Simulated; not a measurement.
# Run report: TaSi3, single-point calculation

The run: single-point calculation of TaSi3 (Pm-3m, 4 atoms in the cell). Method and program: DFT, PBEsol, plane waves, PAW, no spin polarisation.

The structure was made by swapping elements on the sites of another compound; it need not be a known phase. Figures and captions count atoms from 1; the log counts them from 0 in places.

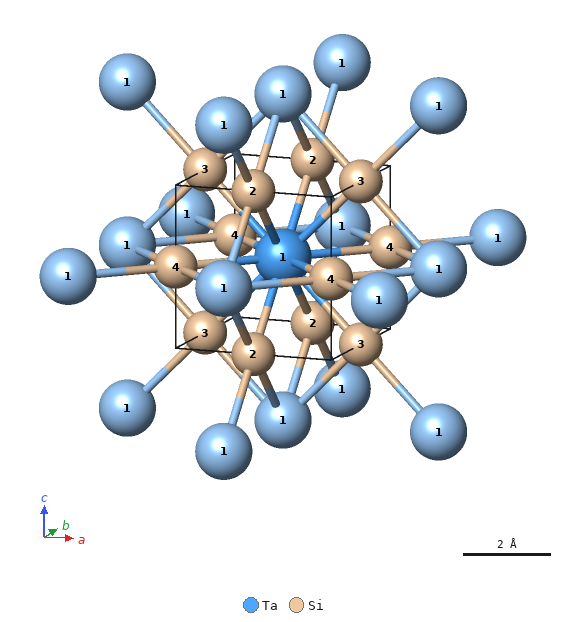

Figure 1. The structure as given in the input (ball-and-stick view of the cell of the calculation, seen slightly off an axis; neighbours outside the cell are drawn fainter; atoms are numbered from 1 in the order of the input).

**The input**
```yaml
crystal:
  lattice:
    - [3.8555900527, 0.0, 0.0]
    - [0.0, 3.8555900527, 0.0]
    - [0.0, 0.0, 3.8555900527]
  atoms:
    - { symbol: Ta, position: [0.5, 0.5, 0.5] }
    - { symbol: Si, position: [0.5, 0.0, 0.0] }
    - { symbol: Si, position: [0.0, 0.5, 0.0] }
    - { symbol: Si, position: [0.0, 0.0, 0.5] }
basis:
  ecutwfc: 420
kpoints:
  mp_grid: { grid: [4, 4, 4] }
hamiltonian:
  xc: pbesol
scf:
  occupations: { method: gaussian, width: 0.1 }
  convergence: { dr2_threshold: 1.0e-05 }
output:
  forces: true
  eigenvalues: true
  stress: true
```

Hardware: 1 thread of Arm Neoverse V2, 24 GiB of memory available, shared host.

Launch command:
```bash
dft run input.yaml --threads 1 --pin off --max-ram 2560MiB --backend cpu --events-out ev --progress --plain --runs-dir out
```

**What the program printed**
```
Warning: scf.convergence.dr2_threshold = 1e-5 eV is looser than this run's default, which is 1e-7 eV or tighter. The error in the forces grows as the threshold's square root, so leave the key out unless less accurate forces are enough
Warning: output.stress: scf.convergence.dr2_threshold = 1e-5 eV is looser than the 4e-10 eV advised for a printed stress (1e-10 eV for each atom of the cell: 4). What an SCF threshold leaves in a stress goes as its square root, and in the free energy as the threshold itself, and one threshold admits the most on a small cell: of the crystals measured, under no hybrid functional and no lock of the moments, on runs that ended without the residual-converged pass, on stresses that held no estimate of that error, the worst erred by over 100 MPa in a component at 1e-7 eV an atom and by under 5 at 1e-10. Set scf.convergence.dr2_threshold to 4e-10 eV or tighter. The threshold is an SCF's pass mark: one that does not reach it within its budget of iterations ends unconverged, or closes short of it on a stop that the run arms, and scf.convergence.dr2_threshold's page says what that costs each kind of run
Engine: dft, aarch64-unknown-linux-gnu
Pseudopotentials: kind: paw
Pseudopotential: Ta, paw, valence charge 13, recommended cutoff 420 eV (normal), Ta.paw
Pseudopotential: Si, paw, valence charge 4, recommended cutoff 420 eV (normal), Si.paw
Functional definition: PBEsol
  exchange = pbesol_x
  correlation = pbesol_c
Crystal: 4 atoms, lattice volume = 57.316 Å³
Basis set: ecut = 420 eV, 1141 PW (Γ), exchange–correlation on 54×54×54 points (8 copies of the dense FFT grid, shifted against one another)
Bands: 17, of which v1, the nominal top of the filled ones, is band 13 counted from 1 (12 counted from 0)
Symmetry: 48 space group operations
Space group: Pm-3m (ITA 221), of the structure as read, at distance tolerance 3.9e-5 Å
k-points: 10 of 64
Non-local potential: Ta, projectors of the file, l = 0: 3, l = 1: 2, l = 2: 2, l = 3: 1
Non-local potential: Si, projectors of the file, l = 0: 2, l = 1: 2, l = 2: 2
PAW form: soft (Blöchl's): semilocal exchange-correlation on the pseudo side does not see the compensation charge
PAW frozen core: Ta, regenerated for the run's functional, and the local potential with it (the file was generated under x = pbe(κ = 0.804, μ = 0.2195149727645171), c = pbe(β = 0.06672455060314922))
PAW frozen core: Si, regenerated for the run's functional, and the local potential with it (the file was generated under x = pbe(κ = 0.804, μ = 0.2195149727645171), c = pbe(β = 0.06672455060314922))
PAW one-centre angular grid: Ta, 590 points (default); XC on 64 Gauss nodes
PAW one-centre angular grid: Si, 110 points (default); XC on 64 Gauss nodes
Initial density: superposition of atomic densities (neutral atoms: chi_scale 0, normalization atom), corrected by the library's trained network
Initial wavefunctions: pseudopotential atomic-orbital guess
Functional: x = pbesol(κ = 0.804, μ = 0.12345679012345678), c = pbesol(β = 0.046)
SCF iter   1: F=—  HF=-11670.384838 eV  |F-HF|=—  |Δ(HF+E_count)|=         —  Δρ=4.38e-3  dr2=7.50e-3  ethr=1.77e-3  ⟨swp⟩=5.5  Hψ=926  notcnv=0
preconditioner: auto → Kerker (q_TF=auto, 2.376 Å⁻¹)  [metal: Δε(μ)=0.062 eV  Ē_g=7.186 eV  σ=0.100 eV  W_gap=0.32  n_scr=18 (ndim 8)  ℏωp=20.2 eV  f_vac=0.000  D(μ)=5.07/eV (n_scr^D=80)]
SCF iter   2: F=—  HF=-11670.384321 eV  |F-HF|=—  |Δ(HF+E_count)|=   5.16e-4  Δρ=2.62e-3  dr2=2.84e-3  ethr=3.00e-5  ⟨swp⟩=1.1  Hψ=251  notcnv=0
SCF iter   3: F=—  HF=-11670.383875 eV  |F-HF|=—  |Δ(HF+E_count)|=   4.47e-4  Δρ=2.37e-4  dr2=4.20e-5  ethr=1.14e-5  ⟨swp⟩=2.7  Hψ=252  notcnv=0
iter 4 did not close the SCF: its close was put off for the readings that it lacked (scf_convergence_deferred on its scf_iter line)
SCF iter   4: F=-11670.383860 eV  HF=-11670.383861 eV  |F-HF|=7.15e-7  |Δ(HF+E_count)|=   1.38e-5  Δρ=9.44e-5  dr2=3.06e-6  ethr=1.68e-7  ⟨swp⟩=2.5  Hψ=256  notcnv=0
iter 5 did not close the SCF: its close was put off for the readings that it lacked (scf_convergence_deferred on its scf_iter line)
SCF iter   5: F=-11670.383861 eV  HF=-11670.383861 eV  |F-HF|=1.09e-7  |Δ(HF+E_count)|=   2.18e-7  Δρ=1.36e-5  dr2=1.66e-7  ethr=1.23e-8  ⟨swp⟩=2.1  Hψ=236  notcnv=0
SCF iter   6: F=-11670.383861 eV  HF=-11670.383861 eV  |F-HF|=2.56e-10  |Δ(HF+E_count)|=   2.48e-8  Δρ=2.17e-6  dr2=1.78e-9  ethr=6.65e-10  ⟨swp⟩=2.8  Hψ=558  notcnv=0
SCF 1 converged in 6 iterations: F = -11670.383861 eV  dr2 = 1.78e-9
  greatest PAW one-centre occupation: 1.000 electrons in one spin orbital (limit 2), on the Ta atom at site 0 (counted from 0), in its partial waves of l = 0
```

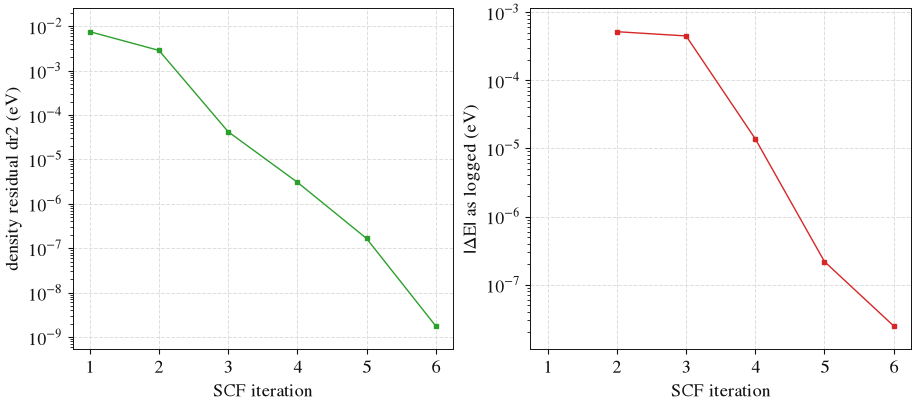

Figure 2. Convergence of the self-consistent field: density residual dr2 and size of the energy change against the SCF iteration. The residual falls at every step.

```
SCF converged after 6 iterations
Free energy (F): -11670.383861 eV
Harris-Foulkes:  -11670.383861 eV  (|F-HF|=2.56e-10)
Internal energy: -11670.358283 eV  (E = F + TS)
E sigma→0 (E₀):  -11670.371072 eV
Entropy (-TS):   -0.025578 eV (-6.394 meV/atom)
Fermi energy:    14.774000 eV
--- Per-component energies (eV) ---
  E_band       = -72.533026
  E_kinetic    = 496.184075
  E_local      = -835.035299  (includes V_loc(G=0)·N_el)
  E_nonlocal   = 93.642329
  E_hartree    = 322.870145
  E_xc         = -386.198811
  E_vxc        = -351.067147  (∫ρ·V_xc dr)
  E_paw        = -9768.583891  (= ΣΔE_a)
  E_vpaw       = -121.997732  (= ΣTr[D̂ρ^β])
  E_aug_tail   = 0.000181  (compensation charges beyond the density's cutoff)
  E_ewald      = -1593.545341
  E_core_change = 0.308328  (= ΣΔE_core)
  E_smearing   = -0.025578  (= −TS)
  E_closure    = 0.000000  (closes the sum)
  Σ components = -11670.383861   (vs F -11670.383861, Δ=0.00e0)
--- Forces (eV/Å), atoms counted from 1 ---
  atom   1  Ta     0.00000000    -0.00000000     0.00000000
  atom   2  Si    -0.00000000     0.00000000     0.00000000
  atom   3  Si    -0.00000000     0.00000000     0.00000000
  atom   4  Si     0.00000000     0.00000000     0.00000000
  max |Σ_I F_I| component: 1.77e-29 eV/Å
--- Stress (GPa, compression-positive) ---
       -0.021498       0.000000       0.000000
        0.000000      -0.021498       0.000000
        0.000000       0.000000      -0.021498
  P = ⅓ Tr σ = -0.0215 GPa (-0.215 kbar)
--- Band table (eV; the first three rows and the last of 10) ---
  k-point 0: bands = ["-53.6301", "-20.2122", "-20.2122", "-20.2122", "0.4605", "8.2776", "8.2776", "10.0788", "10.0788", "10.0788", "13.7038", "13.7038", "13.7038", "13.9697", "17.0245", "17.0245", "17.0245"]
  k-point 1: bands = ["-53.6296", "-20.2393", "-20.2100", "-20.2100", "1.1374", "5.9589", "8.8382", "9.9038", "9.9038", "11.4498", "13.3315", "13.3315", "13.6028", "13.9259", "15.8519", "18.1983", "18.1983"]
  k-point 2: bands = ["-53.6292", "-20.2662", "-20.2078", "-20.2078", "2.7778", "3.3998", "9.6976", "9.6976", "10.0155", "11.3675", "13.3465", "13.3465", "14.1397", "14.1827", "14.5305", "17.1912", "17.1912"]
  k-point 9: bands = ["-53.6277", "-20.2517", "-20.2517", "-20.2517", "5.7975", "5.7975", "5.7975", "7.1715", "9.1608", "9.1608", "9.1608", "13.0912", "15.7842", "15.7842", "17.9239", "17.9239", "17.9239"]
```

**Results in brief**

| quantity | value |
| --- | --- |
| outcome | converged |
| space group (tolerance 0.01 Å) | Pm-3m (221) |
| electrons treated | 25 |
| free energy | −11670.3839 eV |
| Fermi energy | 14.774 eV |
| gap on the k-point mesh | none (metallic) |
| pressure | −0.02 GPa |
| largest force (length of the vector) | under 0.001 eV/Å |
| wall time | 0.87 s |
| peak memory | 0.28 GiB |

**Notes**

Settings chosen away from the usual ones: scf.convergence.dr2_threshold set to 1e-05; kpoints.mp_grid.grid set to [4, 4, 4] (from [12, 12, 12]). These settings are looser than, or depart from, a standard set-up, so the numbers are not reference values for this system. Warnings of the run: the SCF threshold is loose for the printed forces; the SCF threshold is looser than advised for the printed stress. Spin–orbit coupling is left out, which matters for Ta.
